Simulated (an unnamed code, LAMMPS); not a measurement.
**What do other settings change for glassy 29BaO-71TiO2 (mol %) (65 atoms)?**

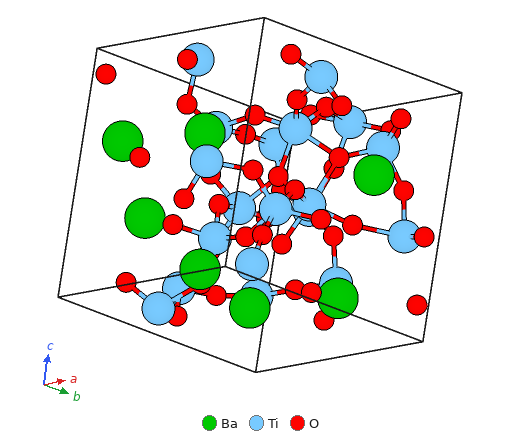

The cell (barium green, titanium blue, oxygen red). Some periodic images of atoms are drawn too.

Density of this cell: 4.25 g/cm³. The cell holds 65 atoms: 7 Ba, 17 Ti and 41 O. Cell: a = 9.834 Å, b = 9.834 Å, c = 9.834 Å, α = 90.0°, β = 90.0°, γ = 90.0°. 65 atoms (7 Ba, 17 Ti, 41 O) placed at random at 4.42 g/cm³, melted at 4000 K for 10 ps at fixed volume with the Morse and Coulomb pair potential with partial charges (Pedone, Malavasi, Menziani, Cormack and Segre, J. Phys. Chem. B 110, 11780 (2006)). Quenched from 4000 K to 300 K at 10 K/ps and fixed volume, held 10 ps at zero pressure, then minimised at fixed cell.

Geometry: as built.

Reference run: Kohn-Sham DFT, PBE, PAW (set soft_2), plane waves (unnamed code), cutoff 420 eV, Γ point, fixed occupations.

```
r.m.s. force component                           : 0.6576 eV/Å
pressure                                         : 3.231 GPa
gap (highest filled to lowest empty level) : 2.585 eV
SCF cycles                                       : 11
time                                             : 17 s on 4 threads of Arm Neoverse V1, shared host
```

Q: Estimate how much each variant changes the results, and its time and memory.
- functional HSE06
- functional r2SCAN (500 eV)
- functional LDA
- functional PBE0
- functional PBEsol
- functional B3LYP

Differences are against the plane-wave reference (Kohn-Sham DFT, PBE, PAW (set soft_2), plane waves), whose r.m.s. force component is 0.658 eV/Å. Times are for 4 threads of Arm Neoverse V1, shared host. The reference's time includes grids, which some other runs skip.

| run | Δ force, r.m.s. (meV/Å) | share of r.m.s. force (%) | Δ pressure (GPa) | Δ gap (eV) | cycles | time | host memory (GiB) |
| --- | --- | --- | --- | --- | --- | --- | --- |
| reference | - | - | - | - | 11 | 17 s | 1.3 |
| functional HSE06 | 159 | 24.2 | -4.58 | 1.53 | 27 | 4.7 min | 2.7 |
| functional r2SCAN (500 eV) | 61.7 | 9.38 | -3.11 | 0.345 | 12 | 38 s | 2.4 |
| functional LDA | 162 | 24.6 | -8.67 | -0.0641 | 12 | 15 s | 1.2 |
| functional PBE0 | 161 | 24.5 | -4.68 | 2.30 | 26 | 4.5 min | 2.7 |
| functional PBEsol | 77.7 | 11.8 | -4.56 | -0.0182 | 12 | 15 s | 1.3 |
| functional B3LYP | 107 | 16.3 | -1.06 | 1.80 | 24 | 4 min | 2.8 |

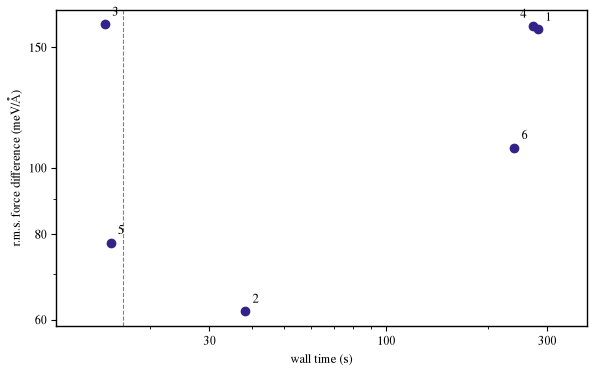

Force difference from the reference against wall time; the dashed line marks the reference's time. Points: 1 functional HSE06; 2 functional r2SCAN (500 eV); 3 functional LDA; 4 functional PBE0; 5 functional PBEsol; 6 functional B3LYP.

Among the changes of functional, dispersion, potentials or spin set against this reference, functional LDA moves the forces most, by 162 meV/Å r.m.s. (25 %). The gap changes by +1.53 eV with HSE06. 

[Logs are printed without paths, hosts, clocks, repeated set-up lines and the standing remarks that a program may print on its own settings, such as how far it seeks lower states.]

[Hosts, paths, dates, database ids (printed as entryN), source tags and the programs' standing remarks are cut or masked in the printed files.]
